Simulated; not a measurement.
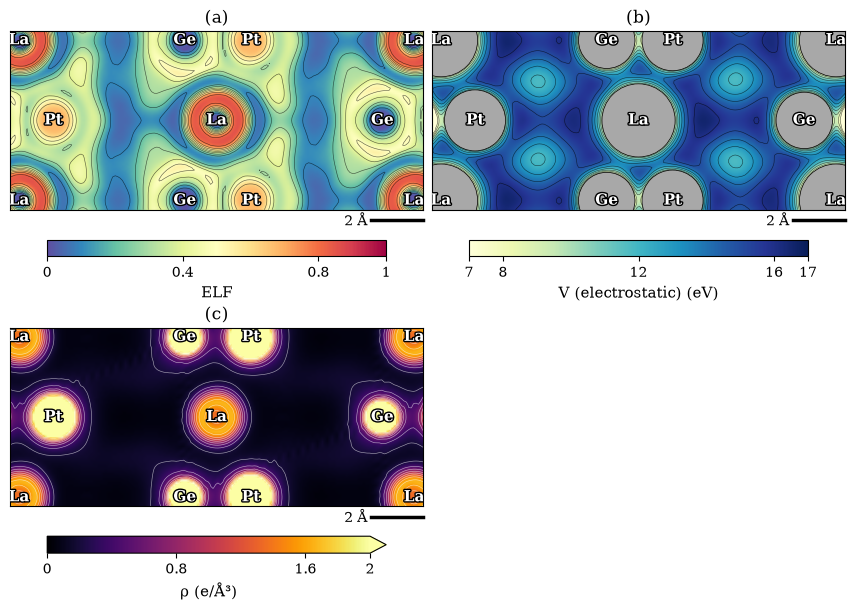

The picture shows: LaGePt. (a) ELF; (b) electrostatic potential (local pseudopotential plus Hartree) felt by an electron; (c) valence electron density on the (110) plane of the conventional cell. Grey discs cover the atomic cores in the potential map.

Space group I4₁md; a structure from a database of computed crystals, not necessarily the ambient phase; changed on purpose from its base cell (volume × 1.03, shape and atoms relaxed); computed pressure about −3 GPa in this cell.

The calculation used an electronic-structure code, DFT r2SCAN, scalar-relativistic, plane waves, PAW.

In a PAW calculation such maps are meaningful between the atoms, not at the nuclei.

```
CELL_PARAMETERS angstrom
4.34053 0.00000 0.00000
0.00000 4.34053 0.00000
0.00000 0.00000 15.12600
ATOMIC_POSITIONS crystal
La 0.50000 0.00000 0.24949
La 0.00000 0.50000 0.74949
La 0.00000 0.00000 0.49949
La 0.50000 0.50000 0.99949
Ge 0.00000 0.50000 0.16893
Ge 0.50000 0.00000 0.66893
Ge 0.50000 0.50000 0.41893
Ge 0.00000 0.00000 0.91893
Pt 0.00000 0.50000 0.33558
Pt 0.50000 0.00000 0.83558
Pt 0.00000 0.00000 0.08558
Pt 0.50000 0.50000 0.58558
```

> Read the bonding off the picture.

- The plane passes through La, Ge and Pt nuclei.
- Ge–Pt (2.52 Å): ρ at the midpoint is about 0.5 e/Å³; the ELF is about 0.40 at the midpoint: no shared electron pair shows on this line.
- La–Ge (3.30 Å): ρ at the midpoint is about 0.14 e/Å³; the ELF is about 0.15 at the midpoint: no localised pair shows between them.
- Between the atoms the lowest density in this plane is 0.04 e/Å³.
- The features right at La and Pt lie inside the PAW spheres, where the map follows smoothed inner orbitals and isn't to be read closely.
- Outside the cores the potential energy rises away from the atoms and is highest about 2.2 Å from the nearest atoms; its zero is arbitrary.

> Does the calculation give a band gap?

It is gapless in this calculation (a metal or semimetal).

Run time: the r2SCAN fixed-volume relaxation behind this (6 atoms in its input) took 5.3 min on 4 threads of AMD EPYC 7R43 (Zen 3), with a peak memory of 1.7 GiB. Launch command: `dft run input.yaml --threads 4 --pin off --max-ram 10240MiB --backend cpu --events-out ev --progress --plain --runs-dir out`. The host was shared with other jobs. The program was a development build.
